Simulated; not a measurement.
# Quasiparticle gap of SnS2 (layers cut from the bulk crystal), part 2 of 2

How far does one-shot GW move the PBE gap of SnS2 (layers cut from the bulk crystal)?

PBE, then G0W0 on it, plane waves, PAW. Known limits of the many-body steps: not at the basis limit; coarse mesh for a sheet; no spin-orbit coupling.

So far. Step 3 (Bands along the symmetry lines): The gap is indirect, with the least direct gap 0.26 eV higher.

### Step 4. One-shot GW

Now the one-shot GW correction: screening in the RPA, then the self-energy of the levels asked for. This step takes PAW set soft_1 files.

This step: G0W0 on PBE, plane waves, PAW; PAW set soft_1.

input.yaml

```yaml
crystal:
  lattice:
    - [3.6673868508, 0.0, 0.0]
    - [-1.8336934254, 3.1760501783, 0.0]
    - [0.0, 0.0, 29.1]
  atoms:
    - { symbol: S, position: [0.0, 0.0, 0.4490439203] }
    - { symbol: Sn, position: [0.3333333333, 0.6666666667, 0.5] }
    - { symbol: S, position: [0.6666666667, 0.3333333333, 0.5509560797] }
  periodic: [true, true, false]
kpoints:
  mp_grid: { grid: [6, 6, 1] }
hamiltonian:
  xc: pbe
  pseudopotentials: { kind: paw, paw: { folder: soft_1 } }
scf:
  occupations: { method: fixed }
  convergence: { dr2_threshold: 1.0e-10 }
gw:
  n_empty_bands: 403
  ecut_chi: 65.0
  qp_bands: [v2, c2]
  qp_kpoints: band_edges
  screening: { model: contour_deformation }
```

Command:

```bash
$ dft run input.yaml --threads 4 --pin off --max-ram 17510MiB --backend cpu --events-out ev --progress --plain --runs-dir out
```

Numbers of over 12 decimals in the logs are rounded to 6 here.

Output:

```text
[...]
Crystal: 3 atoms, lattice volume = 338.951 Å³
Basis set: ecut = 420 eV, 6577 PW (Γ)
Bands: 17, of which v1, the nominal top of the filled ones, is band 13 counted from 1 (12 counted from 0)
Symmetry: 12 space group operations
[...]
k-points: 7 of 36
[...]
SCF iter   1: F=—  HF=-7830.068905 eV  |F-HF|=—  |Δ(HF+E_count)|=         —  Δρ=1.82e-2  dr2=1.80e0  ethr=3.10e-3  ⟨swp⟩=8.1  Hψ=776  notcnv=0  defer=12
[...]
SCF iter  11: F=-7829.543579 eV  HF=-7829.543579 eV  |F-HF|=1.55e-11  |Δ(HF+E_count)|=  6.47e-10  Δρ=4.14e-8  dr2=3.25e-12  ethr=1.00e-12  ⟨swp⟩=17.7  Hψ=983  notcnv=0
SCF 1 converged in 11 iterations: F = -7829.543579 eV  dr2 = 3.25e-12
[...]
G₀W₀ screening: q 1/7
[... further progress lines ...]
SCF converged after 11 iterations
Free energy (F): -7829.543579 eV
[...]
Internal energy: -7829.543579 eV  (E = F + TS)
E sigma→0 (E₀):  -7829.543579 eV
Fermi energy:    -6.771825 eV
[...]
--- Band table (eV; the first three rows and the last of 7) ---
  k-point 0: bands = [... 9 lower, -7.2362, -7.2362, -6.8593, -6.8593, -4.3453, -2.9139, -1.3096, -1.3096]
  k-point 1: bands = [... 9 lower, -7.8817, -7.8325, -7.4892, -6.7718, -3.8239, -2.0774, -1.1115, -0.7350]
  k-point 2: bands = [... 9 lower, -8.7769, -8.6648, -7.2876, -6.9272, -4.6850, -1.8251, -0.5612, -0.1601]
  k-point 6: bands = [... 9 lower, -10.2937, -9.8850, -7.4113, -7.4113, -4.1058, -0.6363, -0.6363, 0.7746]
--- G₀W₀: contour deformation, 6 samples at zero and on the imaginary axis and 3 off it, 36 q-points, 403 empty bands' worth ---
  eigenvalues of the whole cell's RPA ε∞ on this k-mesh (on a slab, of 1 + 4πα/V) = 1.1576, 2.4797, 2.4797; static W/v taken at q = 0 is 0.590166
  bands read: the sum over 416 bands ends inside a degenerate multiplet in 2 slots, whose members it reads at an even weight; the widest, k=0: bands 416 to 417 (counted from 1) at 1/2 each
  gw.qp_kpoints: band_edges: 7 of 7 stored k-points solved, in 1 pass; an edge of the gap read off the rows below is read off those points alone
    ik  band        ε_KS         Σx   Σc(E_QP)       V_xc       Z   E_QP_lin       E_QP  E_QP is
     0    12     -6.8593   -18.2695     1.8670   -15.9110  0.7312    -7.3567    -7.3507  root
     0    13     -6.8593   -18.2695     1.8670   -15.9110  0.7312    -7.3567    -7.3507  root
     0    14     -4.3453   -11.2679    -2.9670   -15.0476  0.7749    -3.5211    -3.5326  root
     0    15     -2.9139    -7.9457    -3.6648   -12.3070  0.7842    -2.2079    -2.2173  root
     1    12     -7.4892   -17.4302     2.4625   -14.2977  0.7187    -8.1743    -8.1592  root
     1    13     -6.7718   -18.2116     1.8726   -15.8435  0.7322    -7.2732    -7.2674  root
     1    14     -3.8239   -11.7482    -3.1909   -15.8487  0.7549    -2.8940    -2.9143  root
     1    15     -2.0774    -7.8066    -3.7336   -12.2598  0.7753    -1.3480    -1.3577  root
     2    12     -7.2876   -17.8029     2.3698   -14.7890  0.7213    -7.9447    -7.9317  root
     2    13     -6.9272   -18.1478     1.9466   -15.6791  0.7295    -7.4561    -7.4492  root
     2    14     -4.6850   -10.6650    -3.0181   -14.5067  0.7643    -3.8485    -3.8615  root
     2    15     -1.8251    -7.7583    -3.7779   -12.2726  0.7786    -1.0749    -1.0888  root
     3    12     -7.2732   -17.8551     2.3279   -14.8894  0.7212    -7.9239    -7.9111  root
     3    13     -7.0263   -18.1363     1.9908   -15.6111  0.7278    -7.5683    -7.5607  root
     3    14     -5.1957   -10.5564    -2.8433   -14.1808  0.7674    -4.4043    -4.4145  root
     3    15     -1.9859    -7.5351    -3.7602   -12.0143  0.7696    -1.2643    -1.2669  root
     4    12     -7.5686   -17.4085     2.1038   -14.7282  0.7200    -8.1565    -8.1450  root
     4    13     -7.1047   -17.8272     2.2319   -14.9821  0.7260    -7.7284    -7.7178  root
     4    14     -3.8780   -11.7383    -3.2161   -15.8848  0.7488    -2.9250    -2.9476  root
     4    15     -1.1873    -7.7211    -3.9840   -12.5097  0.7936    -0.3588    -0.3826  root
     5    12     -7.6080   -17.4732     2.2397   -14.6300  0.7167    -8.2255    -8.2116  root
     5    13     -7.1241   -17.9483     2.2437   -15.0942  0.7239    -7.7453    -7.7345  root
     5    14     -4.3366   -11.2733    -3.0420   -15.1985  0.7548    -3.4364    -3.4535  root
     5    15     -1.0254    -7.7625    -3.9267   -12.4942  0.7771    -0.2022    -0.2203  root
     6    12     -7.4113   -17.7217     2.3163   -14.7849  0.7184    -8.0445    -8.0318  root
     6    13     -7.4113   -17.7217     2.3163   -14.7849  0.7184    -8.0445    -8.0318  root
     6    14     -4.1058   -11.1434    -3.1787   -15.2349  0.7506    -3.1724    -3.1931  root
     6    15     -0.6363    -7.7874    -4.0203   -12.6442  0.7714     0.2227     0.2002  root
```

Elapsed: 1.7 min, on 4 threads of Arm Neoverse V1, shared host; peak memory 2.3 GiB.

Numbers from this step:

* bands summed: 416
* plane waves in the screening matrix: 429
* q-points in the mesh: 36
* G0W0 gap on the mesh: 2.853 eV
* k of the valence top: 0, 0.1667, 0
* k of the conduction bottom: 0, -0.5, 0
* starting gap on the mesh: 1.576 eV
* Z at the valence top: 0.7322
* Z at the conduction bottom: 0.7674
* least direct G0W0 gap on the computed points: 3.146 eV

The gap on the mesh goes from 1.58 eV to 2.85 eV, a correction of +1.28 eV. Between the two edge states, bare exchange in place of the xc potential would open the gap by 5.99 eV, and correlation takes back 4.72 eV.

Limits: finite bands, cutoff and mesh; coarse mesh for a sheet; no spin-orbit coupling. v1 is the top filled band, c1 the lowest empty one. Levels before and after the correction, in eV, zero at the valence-band top of each column:

```tsv
	conduction bottom	valence top
Kohn-Sham	1.58	0.00
G0W0	2.85	0.00
```

```tsv
	level	occupation	energy (eV)
Kohn-Sham	(0 0.167 0) v2	2	-0.717
Kohn-Sham	(0 0.167 0) v1	2	0.000
Kohn-Sham	(0 0.167 0) c1	0	2.948
Kohn-Sham	(0 0.167 0) c2	0	4.694
Kohn-Sham	(0 -0.5 0) v2	2	-0.501
Kohn-Sham	(0 -0.5 0) v1	2	-0.254
Kohn-Sham	(0 -0.5 0) c1	0	1.576
Kohn-Sham	(0 -0.5 0) c2	0	4.786
G0W0	(0 0.167 0) v2	2	-0.892
G0W0	(0 0.167 0) v1	2	0.000
G0W0	(0 0.167 0) c1	0	4.353
G0W0	(0 0.167 0) c2	0	5.910
G0W0	(0 -0.5 0) v2	2	-0.644
G0W0	(0 -0.5 0) v1	2	-0.293
G0W0	(0 -0.5 0) c1	0	2.853
G0W0	(0 -0.5 0) c2	0	6.000
```

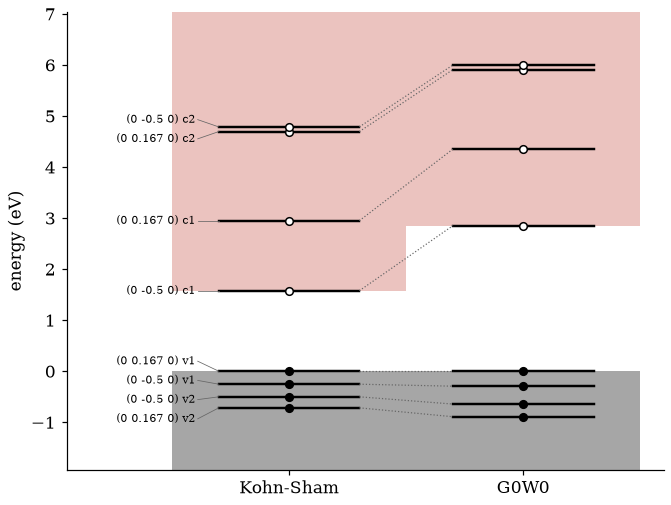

Levels before and after the correction. Shaded: valence and conduction bands. Filled marks are occupied levels, open marks empty ones.

How the two edges are built up, in eV (the quasiparticle level is the starting level plus Σx plus Σc less Vxc):

```tsv
run	edge	start	Σx	Σc	Vxc	Z	QP
G0W0	valence top	-6.77	-18.21	1.87	-15.84	0.73	-7.27
G0W0	conduction bottom	-5.20	-10.56	-2.84	-14.18	0.77	-4.41
```

The mesh misses an edge: the PBE gap is 1.58 eV on it and 1.57 eV over path and its own mesh together. Taking the shift of +1.28 eV as rigid gives 2.85 eV for the zone.

### Step 5. Spin-orbit coupling

The many-body steps leave out spin-orbit coupling, so its effect is taken from a two-component run, with twice the bands.

This step: DFT, PBE with spin-orbit coupling, plane waves, PAW; PAW set soft_1.

input.yaml

```yaml
crystal:
  lattice:
    - [3.6673868508, 0.0, 0.0]
    - [-1.8336934254, 3.1760501783, 0.0]
    - [0.0, 0.0, 29.1]
  atoms:
    - { symbol: S, position: [0.0, 0.0, 0.4490439203] }
    - { symbol: Sn, position: [0.3333333333, 0.6666666667, 0.5] }
    - { symbol: S, position: [0.6666666667, 0.3333333333, 0.5509560797] }
  periodic: [true, true, false]
kpoints:
  mp_grid: { grid: [6, 6, 1] }
  band_path:
    path:
      - [0.0, 0.0, 0.0]
      - [0.5, 0.0, 0.0]
      - [0.3333333333, 0.3333333333, 0.0]
      - [0.15, 0.0, 0.0]
    npoints: 1
hamiltonian:
  xc: pbe
  pseudopotentials: { kind: paw_fr, paw: { folder: soft_1 } }
scf:
  occupations: { method: fixed }
  n_extra_bands: 10
magnetization:
  noncollinear: true
  spin_orbit: true
output:
  eigenvalues: true
  forces: true
  stress: true
```

Output:

```text
[...]
non-collinear run that drives no moment, with spin-orbit: no starting moment large enough to seed its density (crystal.atoms[].spin), no starting occupations that ask for one, no magnetisation constraint and no magnetic field, so the semilocal B_xc is pinned to zero
Crystal: 3 atoms, lattice volume = 338.951 Å³
Basis set: ecut = 420 eV, 6577 PW (Γ), exchange–correlation on 50×50×400 points (8 copies of the dense FFT grid, shifted against one another)
Bands: 36, of which v1, the nominal top of the filled ones, is band 26 counted from 1 (25 counted from 0)
Symmetry: 12 space group operations + 12 with time reversal
[...]
k-points: 7 of 36
Projection manifold: j_resolved (fully-relativistic pseudo-atomic orbitals)
[...]
SCF iter   1: F=—  HF=-7832.208365 eV  |F-HF|=—  |Δ(HF+E_count)|=         —  Δρ=1.82e-2  dr2=1.78e0  dr2_m=0.00e0 (ungated)  ethr=3.10e-3  |M|=0.00e0 ∫|m|=0.00e0 μB  |m|>n=0.0e0 m-floor=0.0e0 τ_xc=0.0e0  β_m=0.30  ⟨swp⟩=8.0  Hψ=725  notcnv=0  defer=40
[...]
SCF iter   9: F=-7831.690363 eV  HF=-7831.690363 eV  |F-HF|=1.33e-9  |Δ(HF+E_count)|=   3.56e-8  Δρ=9.54e-7  dr2=2.03e-9  dr2_m=0.00e0 (ungated)  ethr=3.85e-10  |M|=0.00e0 ∫|m|=0.00e0 μB  |m|>n=0.0e0 m-floor=0.0e0 τ_xc=0.0e0  ⟨swp⟩=31.3  Hψ=1358  notcnv=0
SCF 1 converged in 9 iterations: F = -7831.690363 eV  dr2 = 2.03e-9
[...]
SCF converged after 9 iterations
Magnetization: |M| = 0.0000 μB,  M = (+0.0000, +0.0000, +0.0000) μB
Absolute magnetization: 0.0000 μB (∫|m|)
  site 0: m = (+0.0000, +0.0000, +0.0000) μB, |m| = 0.0000 μB  (R = 1.07 Å)
  site 1: m = (+0.0000, +0.0000, +0.0000) μB, |m| = 0.0000 μB  (R = 1.07 Å)
  site 2: m = (+0.0000, +0.0000, +0.0000) μB, |m| = 0.0000 μB  (R = 1.07 Å)
Free energy (F): -7831.690363 eV
[...]
Internal energy: -7831.690363 eV  (E = F + TS)
E sigma→0 (E₀):  -7831.690363 eV
Fermi energy:    -6.769083 eV
[...]
--- Forces (eV/Å), atoms counted from 1 ---
  atom   1  S      0.00000000    -0.00000000    -0.06896772
  atom   2  Sn     0.00000000     0.00000000     0.00000000
  atom   3  S      0.00000000     0.00000000     0.06896772
  max |Σ_I F_I| component: 0.00e0 eV/Å
--- 2D stress c σ (N/m, compression-positive) ---
        0.980496      -0.000000       0.000000
        0.000000       0.980496       0.000000
        0.000000       0.000000       0.000000
  P = ½ c Tr σ = 0.9805 N/m
--- Band table (eV; the first three rows and the last of 7) ---
  k-point 0: bands = [... 22 lower, -6.8803, -6.8803, -6.8341, -6.8341, -4.3397, -4.3397, -2.9524, -2.9524, ... 6 higher]
  k-point 1: bands = [... 22 lower, -7.4842, -7.4842, -6.7691, -6.7691, -3.8211, -3.8211, -2.1208, -2.1208, ... 6 higher]
  k-point 2: bands = [... 22 lower, -7.2875, -7.2875, -6.9240, -6.9240, -4.6813, -4.6813, -1.8461, -1.8461, ... 6 higher]
  k-point 6: bands = [... 22 lower, -7.4154, -7.4154, -7.4046, -7.4046, -4.1011, -4.1011, -0.7566, -0.7566, ... 6 higher]
  ° read free of the cell's end (the report's vacuum.weakly_bound_levels)
```

The job ended after 8.2 s (4 threads; peak memory 1.1 GiB).

Numbers from this step:

* gap: 1.575 eV
* valence top at: k = (0.150, 0.000, 0.000)
* conduction bottom at: M
* least direct gap: 1.833 eV
* cell height: 29.10 Å
* thickness between outer atoms: 2.966 Å
* ionisation potential (top face): 6.765 eV
* electron affinity (top face): 5.190 eV

The gap is that of PBE.

With spin-orbit coupling the PBE gap goes from 1.572 eV to 1.575 eV, a change of +0.003 eV, read at the same corners and edge points and on the mesh. Added to the G0W0 gap, 2.848 eV (2.853 eV on the mesh, less 0.004 eV for edges off it), it gives 2.852 eV.

### Step 6. Results

```
PBE gap                              : 1.57 eV, indirect
G0W0 gap on the mesh                 : 2.85 eV, from k = (0.000, 0.167, 0.000) to k = (0.000, -0.500, 0.000)
G0W0 gap over the zone (rigid shift) : 2.85 eV
with the spin-orbit change           : 2.85 eV
GW settings                          : 6×6×1 mesh, 403 empty bands, screening to 65 eV, PAW set soft_1 files
known limits                         : not at the basis limit; coarse mesh for a sheet
```

What this shows: G0W0 changes the gap by +1.28 eV, from 1.58 eV to 2.85 eV on the mesh: the valence edge shifts by −0.50 eV and the conduction edge by +0.78 eV on the run's own scale; in a sheet such absolute shifts are far from their band limit. Z is 0.73 and 0.77 at the edges, as usual for well-defined quasiparticles. The GW step took 1.7 min, about 39 times the 2.6 s of the PBE step. The run is at finite bands, cutoff and mesh; with a second rung (179 bands and 36 eV gave 2.87 eV, 416 bands and 65 eV 2.85 eV), a line in one over the bands estimates the limit at 2.84 eV on this mesh. The mesh in the plane is coarse for a sheet; gap and any exciton binding can still move on denser ones.

[Paths, hosts, dates, memory and timing lines, banners, echoed tables and standing remarks are left out of the program output.]

[Logs are printed without paths, hosts, clocks, repeated set-up lines and the standing remarks that a program may print on its own settings, such as how far it seeks lower states.]

[Runs of the session that timed out or met a known fault of the program may be left out.]

[Cells called generated may have been cut or substituted from an entry of the Crystallography Open Database or the Materials Project.]

[Hosts, paths, dates, database ids (printed as entryN), source tags and the programs' standing remarks are cut or masked in the printed files.]
